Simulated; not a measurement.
# Spin-resolved density of states of CrO₂

CrO₂ (space group P4₂/mnm, No. 136); a = 4.421 Å and c = 2.917 Å. Computed with PBE+U (a plane-wave cutoff of 420 eV and 10 × 10 × 16 k-points); the density of states was taken on 16 × 16 × 24 k-points. An effective U acts on Cr d (3 eV). Moments: Cr 1.9 μB and O −0.2 μB, where a minus sign marks those against the net moment. Other orders can lie lower.

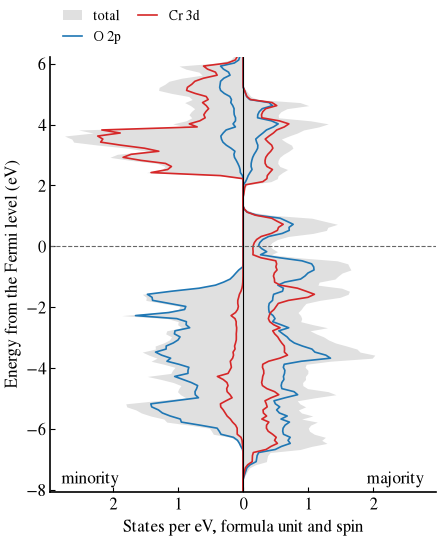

Filled majority states outnumber filled minority ones by 2.00 per formula unit: that is the net spin moment in μB. Only majority states cross the Fermi level; the other spin has a gap of about 3.1 eV there, so the calculation gives a half-metal. Averaged over filled and empty states, the Cr 3d states of the two spins are centred at −1.8 and 1.9 eV, an exchange splitting of 3.7 eV, to which U adds.

The run (SCF and DOS, PBE+U, spin-polarised, CrO2, 6 atoms, k-mesh 10×10×16, cutoff 420 eV, dense mesh 16×16×24) took 33 s on 4 threads of Arm Neoverse V2, shared host.
